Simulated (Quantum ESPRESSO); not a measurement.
# Bands by layer and vacuum level of bilayer T-PtS2, part 4 of 8

Aim: the bands that angle-resolved photoemission would see on bilayer T-PtS2, and the vacuum level. Spin–orbit coupling is left out of the bands unless a step names it.

Quantum ESPRESSO 7.5; DFT, PBE, plane waves, ultrasoft GBRV pseudopotentials, scalar-relativistic.

So far, gap on the k-mesh (eV): step 2 (the crystal that the slab is cut from: self-consistent run) 0.837.

## 5. Relaxation

System of this step: PtS2. The cell holds 6 atoms: 4 S and 2 Pt. Its edges and angles: a = 3.543 Å, b = 3.543 Å, c = 22.326 Å, α = 90.0°, β = 90.0°, γ = 120.0°. It derives from PtS2. How the cell was made: sheets cut from a layered crystal; 2 sheets. Regions: L1, 1 atom (1 S); L2, 1 atom (1 Pt); L3, 1 atom (1 S); mid, 1 atom (1 S); rest, 2 atoms (1 Pt and 1 S). Vacuum lies along c.

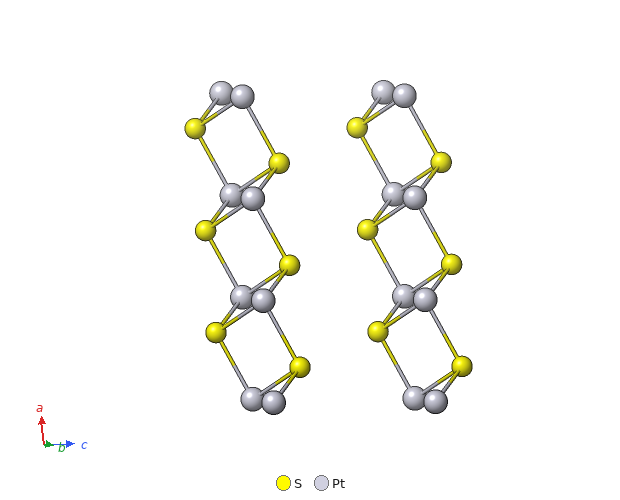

The cell of this step (sulfur yellow, platinum light grey). 3×1×1 cells are drawn. Some periodic images of atoms are drawn too.

Levels and vacuum steps follow bond lengths, so the atoms are relaxed first. A dispersion term is on, which sets the spacing of the sheets.

The input, relax.in:

```
&control
  calculation = 'vc-relax'
  prefix = 'pes'
  outdir = './tmp'
  pseudo_dir = './pp'
  tprnfor = .true.
  nstep = 45
  forc_conv_thr = 0.00117
/
&system
  ibrav = 0
  nat = 6
  ntyp = 2
  ecutwfc = 40.0
  ecutrho = 200.0
  occupations = 'smearing'
  nbnd = 36
  smearing = 'fd'
  degauss = 0.00147
  vdw_corr = 'dft-d3'
  dftd3_version = 4
/
&electrons
  conv_thr = 6e-09
  mixing_beta = 0.3
  electron_maxstep = 120
  mixing_mode = 'local-TF'
/
&ions
/
&cell
  cell_dofree = '2Dxy'
/
ATOMIC_SPECIES
S 32.0600 s_pbe_v1.4.uspp.F.UPF
Pt 195.0840 pt_pbe_v1.4.uspp.F.UPF
CELL_PARAMETERS angstrom
 3.543200000 0.000000000 0.000000000
 -1.771600000 3.068501211 0.000000000
 0.000000000 0.000000000 22.326415200
ATOMIC_POSITIONS crystal
S 0.333333333 0.666666667 0.664075046
Pt 0.000000000 0.000000000 0.612843911
S 0.666666667 0.333333333 0.561612775
S 0.333333333 0.666666667 0.438387225
Pt 0.000000000 0.000000000 0.387156089
S 0.666666667 0.333333333 0.335924954
K_POINTS automatic
6 6 1 0 0 0
```

Started as:

```
$ OMP_NUM_THREADS=1 mpirun -n 8 pw.x -nk 4 -in relax.in > relax.out
```

What it wrote:

```text
[banner, memory and clock lines left out]
Program PWSCF v.7.5 starts

          URL

     Message from routine setup:
     using ibrav=0 with symmetry is DISCOURAGED, use correct ibrav instead

     bravais-lattice index     =            0
     lattice parameter (alat)  =       6.6957  a.u.
     unit-cell volume          =    1638.0893 (a.u.)^3
     number of atoms/cell      =            6
     number of atomic types    =            2
     number of electrons       =        56.00
     number of Kohn-Sham states=           36
     kinetic-energy cutoff     =      40.0000  Ry
     charge density cutoff     =     200.0000  Ry
     scf convergence threshold =      6.0E-09
     mixing beta               =       0.3000
     number of iterations used =            8  local-TF  mixing
     energy convergence thresh.=      1.0E-04
     force convergence thresh. =      1.2E-03
     press convergence thresh. =      5.0E-01
     Exchange-correlation=  SLA  PW   PBX  PBC
                           (   1   4   3   4   0   0   0)
     nstep                     =           45

     celldm(1)=   6.695678  celldm(2)=   0.000000  celldm(3)=   0.000000
     celldm(4)=   0.000000  celldm(5)=   0.000000  celldm(6)=   0.000000

     crystal axes: (cart. coord. in units of alat)
               a(1) = (   1.000000   0.000000   0.000000 )
               a(2) = (  -0.500000   0.866025   0.000000 )
               a(3) = (   0.000000   0.000000   6.301201 )

     reciprocal axes: (cart. coord. in units 2 pi/alat)
               b(1) = (  1.000000  0.577350 -0.000000 )
               b(2) = (  0.000000  1.154701  0.000000 )
               b(3) = (  0.000000 -0.000000  0.158700 )

     PseudoPot. # 1 for S  read from file:
     ./pp/s_pbe_v1.4.uspp.F.UPF
     Pseudo is Ultrasoft + core correction, Zval =  6.0
     Generated by new atomic code, or converted to UPF format
     Using radial grid of  907 points,  6 beta functions with:
                l(1) =   0
                l(2) =   0
                l(3) =   1
                l(4) =   1
                l(5) =   2
                l(6) =   2
     Q(r) pseudized with  8 coefficients,  rinner =    1.300   1.300   1.300
                                                       1.300   1.300

     PseudoPot. # 2 for Pt read from file:
     ./pp/pt_pbe_v1.4.uspp.F.UPF
     Pseudo is Ultrasoft + core correction, Zval = 16.0
     Generated by new atomic code, or converted to UPF format
     Using radial grid of  985 points,  6 beta functions with:
                l(1) =   0
                l(2) =   0
                l(3) =   1
                l(4) =   1
                l(5) =   2
                l(6) =   2
     Q(r) pseudized with  8 coefficients,  rinner =    1.300   1.300   1.300
                                                       1.300   1.300

     atomic species   valence    mass     pseudopotential
     S                 6.00    32.06000     S ( 1.00)
     Pt               16.00   195.08400     Pt( 1.00)

     12 Sym. Ops., with inversion, found

   Cartesian axes

     site n.     atom                  positions (alat units)
         1        S      tau(   1) = (  -0.0000000   0.5773503   4.1844703  )
         2        Pt     tau(   2) = (   0.0000000   0.0000000   3.8616526  )
         3        S      tau(   3) = (   0.5000000   0.2886751   3.5388350  )
         4        S      tau(   4) = (  -0.0000000   0.5773503   2.7623660  )
         5        Pt     tau(   5) = (   0.0000000   0.0000000   2.4395483  )
         6        S      tau(   6) = (   0.5000000   0.2886751   2.1167306  )

     DFT-D3 Dispersion Correction (3-body terms):
       Reference C6 values for interpolation:

         atom   Coordination number   C6
         S          0.000           268.01
         S          0.995           261.99
         S          1.990           251.62
         Pt         0.000           782.29
         Pt         1.919           692.72
         Pt         6.667           673.75

       Values used:

         atom   Coordination number  R0_AB[au]  C6      C8
         S          3.501            3.128    251.62  12327.25
         Pt         6.329            3.168    673.75  70061.90
         S          3.622            3.128    251.62  12327.25
         S          3.622            3.128    251.62  12327.25
         Pt         6.329            3.168    673.75  70061.90
         S          3.501            3.128    251.62  12327.25

         Molecular C6 ( Ry / a.u.^6 ) =     13291.14

     number of k points=     7  Fermi-Dirac smearing, width (Ry)=  0.0015
                       cart. coord. in units 2pi/alat
        k(    1) = (   0.0000000   0.0000000   0.0000000), wk =   0.0555556
        k(    2) = (   0.0000000   0.1924501   0.0000000), wk =   0.3333333
        k(    3) = (   0.0000000   0.3849002   0.0000000), wk =   0.3333333
        k(    4) = (   0.0000000  -0.5773503   0.0000000), wk =   0.1666667
        k(    5) = (   0.1666667   0.2886751   0.0000000), wk =   0.3333333
        k(    6) = (   0.1666667   0.4811252   0.0000000), wk =   0.6666667
        k(    7) = (   0.3333333   0.5773503   0.0000000), wk =   0.1111111

     Dense  grid:    77997 G-vectors     FFT dimensions: (  32,  32, 192)

     Smooth grid:    56047 G-vectors     FFT dimensions: (  27,  27, 180)

     Initial potential from superposition of free atoms

     starting charge      54.9998, renormalised to      56.0000

     negative rho (up, down):  3.640E-01 0.000E+00
     Starting wfcs are   40 randomized atomic wfcs

     per-process dynamical memory:    68.2 Mb

     Self-consistent Calculation

     iteration #  1     ecut=    40.00 Ry     beta= 0.30
     Davidson diagonalization with overlap
     ethr =  1.00E-02,  avg # of iterations =  5.7

     negative rho (up, down):  3.409E-01 0.000E+00

     total energy              =    -518.34452576 Ry
     estimated scf accuracy    <       4.24903449 Ry

     iteration #  2     ecut=    40.00 Ry     beta= 0.30
     Davidson diagonalization with overlap
     ethr =  7.59E-03,  avg # of iterations =  1.0

     negative rho (up, down):  3.154E-01 0.000E+00

     total energy              =    -517.60204981 Ry
     estimated scf accuracy    <       1.95195752 Ry

     iteration #  3     ecut=    40.00 Ry     beta= 0.30
     Davidson diagonalization with overlap
     ethr =  3.49E-03,  avg # of iterations =  2.0

     negative rho (up, down):  3.398E-01 0.000E+00

     total energy              =    -518.03575709 Ry
     estimated scf accuracy    <       0.11287444 Ry

     iteration #  4     ecut=    40.00 Ry     beta= 0.30
     Davidson diagonalization with overlap
[...]
5        Pt     tau(   5) = (   0.0000000   0.0000000   2.4451849  )
         6        S      tau(   6) = (   0.5005163   0.2889732   2.0928341  )

     DFT-D3 Dispersion Correction (3-body terms):
       Reference C6 values for interpolation:

         atom   Coordination number   C6
         S          0.000           268.01
         S          0.995           261.99
         S          1.990           251.62
         Pt         0.000           782.29
         Pt         1.919           692.72
         Pt         6.667           673.75

       Values used:

         atom   Coordination number  R0_AB[au]  C6      C8
         S          3.271            3.128    251.62  12327.25
         Pt         6.242            3.168    673.75  70061.90
         S          3.492            3.128    251.62  12327.25
         S          3.492            3.128    251.62  12327.25
         Pt         6.242            3.168    673.75  70061.90
         S          3.271            3.128    251.62  12327.25

         Molecular C6 ( Ry / a.u.^6 ) =     13291.14

     number of k points=     7  Fermi-Dirac smearing, width (Ry)=  0.0015
                       cart. coord. in units 2pi/alat
        k(    1) = (   0.0000000   0.0000000   0.0000000), wk =   0.0555556
        k(    2) = (   0.0000000   0.1922516   0.0000000), wk =   0.3333333
        k(    3) = (   0.0000000   0.3845032   0.0000000), wk =   0.3333333
        k(    4) = (  -0.0000000  -0.5767548   0.0000000), wk =   0.1666667
        k(    5) = (   0.1664948   0.2883774   0.0000000), wk =   0.3333333
        k(    6) = (   0.1664948   0.4806290   0.0000000), wk =   0.6666667
        k(    7) = (   0.3329895   0.5767548   0.0000000), wk =   0.1111111

     Dense  grid:    78177 G-vectors     FFT dimensions: (  32,  32, 192)

     Smooth grid:    56239 G-vectors     FFT dimensions: (  27,  27, 180)

     Initial potential from superposition of free atoms

     starting charge      54.9998, renormalised to      56.0000

[...]
Starting wfcs are   40 randomized atomic wfcs

     per-process dynamical memory:    71.5 Mb

     Self-consistent Calculation

[...]
c_bands:  2 eigenvalues not converged
     c_bands:  3 eigenvalues not converged
[...]
total energy              =    -518.08374158 Ry
[...]
iteration # 12     ecut=    40.00 Ry     beta= 0.30
     Davidson diagonalization with overlap
     ethr =  4.38E-08,  avg # of iterations =  4.9

[...]
total energy              =    -518.08373855 Ry
     estimated scf accuracy    <       0.00001019 Ry

     iteration # 13     ecut=    40.00 Ry     beta= 0.30
     Davidson diagonalization with overlap
     ethr =  1.82E-08,  avg # of iterations =  2.0

[...]
total energy              =    -518.08374007 Ry
     estimated scf accuracy    <       0.00000019 Ry

     iteration # 14     ecut=    40.00 Ry     beta= 0.30
     Davidson diagonalization with overlap
     ethr =  3.36E-10,  avg # of iterations =  3.1

     negative rho (up, down):  3.444E-01 0.000E+00

     total energy              =    -518.08374019 Ry
     estimated scf accuracy    <       0.00000008 Ry

     iteration # 15     ecut=    40.00 Ry     beta= 0.30
     Davidson diagonalization with overlap
     ethr =  1.36E-10,  avg # of iterations =  2.0

     negative rho (up, down):  3.444E-01 0.000E+00

     total energy              =    -518.08374021 Ry
     estimated scf accuracy    <       0.00000001 Ry

     iteration # 16     ecut=    40.00 Ry     beta= 0.30
     Davidson diagonalization with overlap
     ethr =  1.87E-11,  avg # of iterations =  2.3

     negative rho (up, down):  3.444E-01 0.000E+00

     total energy              =    -518.08374021 Ry
     estimated scf accuracy    <          2.5E-09 Ry

     iteration # 17     ecut=    40.00 Ry     beta= 0.30
     Davidson diagonalization with overlap
     ethr =  4.44E-12,  avg # of iterations =  2.6

     negative rho (up, down):  3.444E-01 0.000E+00

     total energy              =    -518.08374021 Ry
     estimated scf accuracy    <          2.7E-10 Ry

     iteration # 18     ecut=    40.00 Ry     beta= 0.30
     Davidson diagonalization with overlap
     ethr =  4.82E-13,  avg # of iterations =  4.3

     negative rho (up, down):  3.444E-01 0.000E+00

     total energy              =    -518.08374021 Ry
     estimated scf accuracy    <          1.9E-10 Ry

     iteration # 19     ecut=    40.00 Ry     beta= 0.30
     Davidson diagonalization with overlap
     ethr =  3.42E-13,  avg # of iterations =  2.0

     negative rho (up, down):  3.444E-01 0.000E+00

     End of self-consistent calculation

          k = 0.0000 0.0000 0.0000 (  7021 PWs)   bands (ev):

[...]
6.4033   6.4862   6.8979   7.1691

          k = 0.0000 0.1923 0.0000 (  7024 PWs)   bands (ev):

[...]
6.9598   7.1446   7.6070   7.8832

          k = 0.0000 0.3845 0.0000 (  7012 PWs)   bands (ev):

[...]
6.7669   6.9108   8.1163   8.3220

          k =-0.0000-0.5768 0.0000 (  7050 PWs)   bands (ev):

[...]
6.5425   6.7463   7.5093   7.9965

          k = 0.1665 0.2884 0.0000 (  7005 PWs)   bands (ev):

[...]
7.7106   7.9359   7.9680   7.9814

          k = 0.1665 0.4806 0.0000 (  7002 PWs)   bands (ev):

   -51.8910 -51.8910 -51.8804 -51.8804 -51.7889 -51.7889 -11.6076 -11.4376
   -11.1842 -11.1201  -5.0537  -4.9346  -4.3036  -4.1383  -3.5206  -3.3607
    -2.8567  -2.6867  -2.5522  -2.4947  -1.1864  -1.1259  -1.1029  -0.9719
    -0.5360  -0.2100   0.2960   0.7431   2.9269   3.2829   3.5927   3.8192
     7.2501   7.4397   8.5755   9.1708

          k = 0.3330 0.5768 0.0000 (  6999 PWs)   bands (ev):

   -51.8875 -51.8875 -51.8873 -51.8873 -51.7885 -51.7885 -11.3006 -11.3006
   -11.1224 -11.1224  -4.5997  -4.3864  -4.3864  -4.3304  -4.1807  -4.1807
    -2.5751  -2.5751  -2.4794  -2.4794  -1.6562  -1.5328  -1.5269  -1.0688
     0.0514   0.0514   0.3512   0.3512   2.8277   2.8277   3.5617   3.5617
     7.3063   8.2972   9.7933   9.7933

     the Fermi energy is     2.2325 ev

!    total energy              =    -518.08374021 Ry
     estimated scf accuracy    <          5.9E-11 Ry
     smearing contrib. (-TS)   =      -0.00000000 Ry
     internal energy E=F+TS    =    -518.08374021 Ry

     The total energy is F=E-TS. E is the sum of the following terms:
     one-electron contribution =   -2610.42299911 Ry
     hartree contribution      =    1316.99040687 Ry
     xc contribution           =    -147.49416862 Ry
     ewald contribution        =     922.98914117 Ry
     DFT-D3 Dispersion         =      -0.14612052 Ry

     convergence has been achieved in  19 iterations

     negative rho (up, down):  3.444E-01 0.000E+00

     Forces acting on atoms (cartesian axes, Ry/au):

     atom    1 type  1   force =    -0.00000000   -0.00000000   -0.00083838
     atom    2 type  2   force =    -0.00000000   -0.00000000   -0.00091268
     atom    3 type  1   force =    -0.00000000    0.00000000   -0.00088250
     atom    4 type  1   force =     0.00000000   -0.00000000    0.00088250
     atom    5 type  2   force =     0.00000000    0.00000000    0.00091268
     atom    6 type  1   force =     0.00000000   -0.00000000    0.00083838

     Total force =     0.002152     Total SCF correction =     0.000012

     Computing stress (Cartesian axis) and pressure

     negative rho (up, down):  3.444E-01 0.000E+00
          total   stress  (Ry/bohr**3)                   (kbar)     P=       -0.98
   0.00000323   0.00000000   0.00000000            0.47        0.00        0.00
  -0.00000000   0.00000323   0.00000000           -0.00        0.47        0.00
   0.00000000   0.00000000  -0.00002640            0.00        0.00       -3.88

     XML data file, charge density, pseudopotentials, collected wavefunctions

                                        0.00s GPU  (    1092 calls)
```

Run time: 3.4 min. Hardware: 8 MPI ranks of Arm Neoverse N1, shared host.

The steps of the relaxation:

| step | energy less that of the first step (eV) | largest force (eV/Å) | volume (Å³) |
| --- | --- | --- | --- |
| 1 | 0.0000 | 1.3544 | 242.74 |
| 2 | -0.1564 | 0.7335 | 245.77 |
| 3 | -0.2195 | 0.2328 | 248.14 |
| 4 | -0.2257 | 0.1294 | 247.96 |
| 5 | -0.2319 | 0.0499 | 247.13 |
| 6 | -0.2391 | 0.0721 | 245.31 |
| 7 | -0.2419 | 0.0675 | 243.64 |
| 8 | -0.2423 | 0.0400 | 243.29 |
| 9 | -0.2424 | 0.0234 | 243.24 |
| 10 | -0.2429 | 0.0235 | 243.24 |

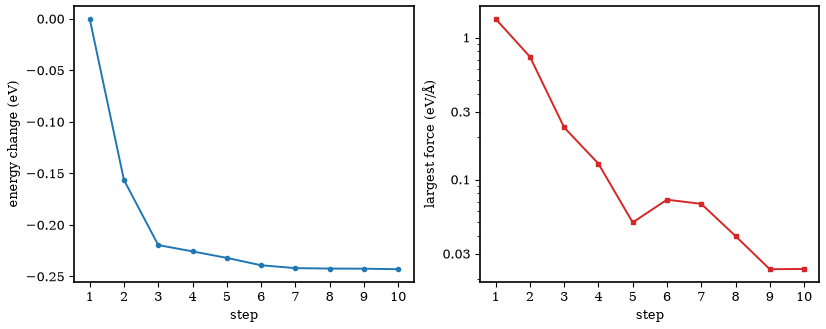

Energy and largest force along the relaxation.

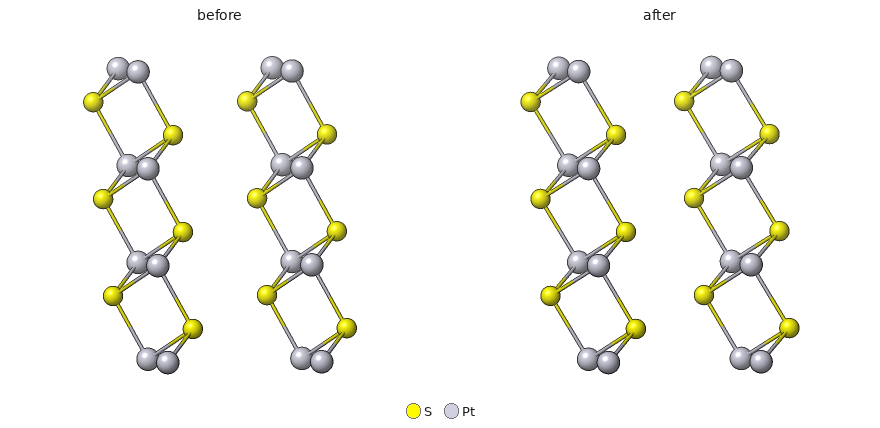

Before and after, at one scale.

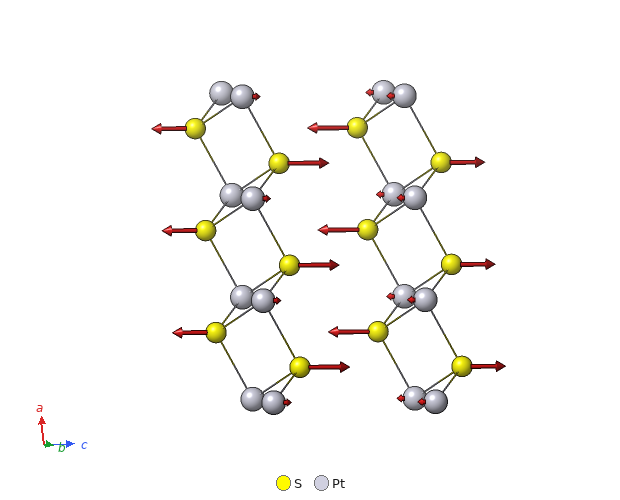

Displacements in the relaxation, exaggerated, measured against the changing cell; the longest in the cell stands for 0.10 Å. 3×1×1 cells are drawn. Some periodic images of atoms are drawn too.

| cell as run | before | after | change |
| --- | --- | --- | --- |
| a (Å) | 3.543 | 3.547 | +0.1 % |
| b (Å) | 3.543 | 3.547 | +0.1 % |

The atoms that moved most (Å, along periodic axes as changes of fractional coordinates times the final cell, across vacuum about the mean position):

| atom | dx | dy | dz | length |
| --- | --- | --- | --- | --- |
| S3 | 0.000 | 0.000 | -0.099 | 0.099 |
| S4 | 0.000 | 0.000 | 0.099 | 0.099 |
| S1 | 0.000 | 0.000 | 0.085 | 0.085 |
| S6 | 0.000 | 0.000 | -0.085 | 0.085 |
| Pt5 | 0.000 | 0.000 | 0.020 | 0.020 |
| Pt2 | 0.000 | 0.000 | -0.020 | 0.020 |

A gap read on the k-mesh alone can miss the band edges.

This step gave:

```
free energy       : -7048.8884 eV
Fermi energy      : 2.232 eV
pressure          : -0.098 GPa
gap on the k-mesh : 1.242 eV
```

The relaxation ends with a largest force of 0.023 eV/Å.

(Continued in part 5 of 8.)

[Logs are printed without paths, hosts, clocks, repeated set-up lines and the standing remarks that a program may print on its own settings, such as how far it seeks lower states.]

[Hosts, paths, dates, database ids (printed as entryN), source tags and the programs' standing remarks are cut or masked in the printed files.]

[Maps of the electrostatic potential energy from the unnamed code leave out the sawtooth potential of an applied field or a dipole correction, so their vacuum need not be flat; work functions include it.]
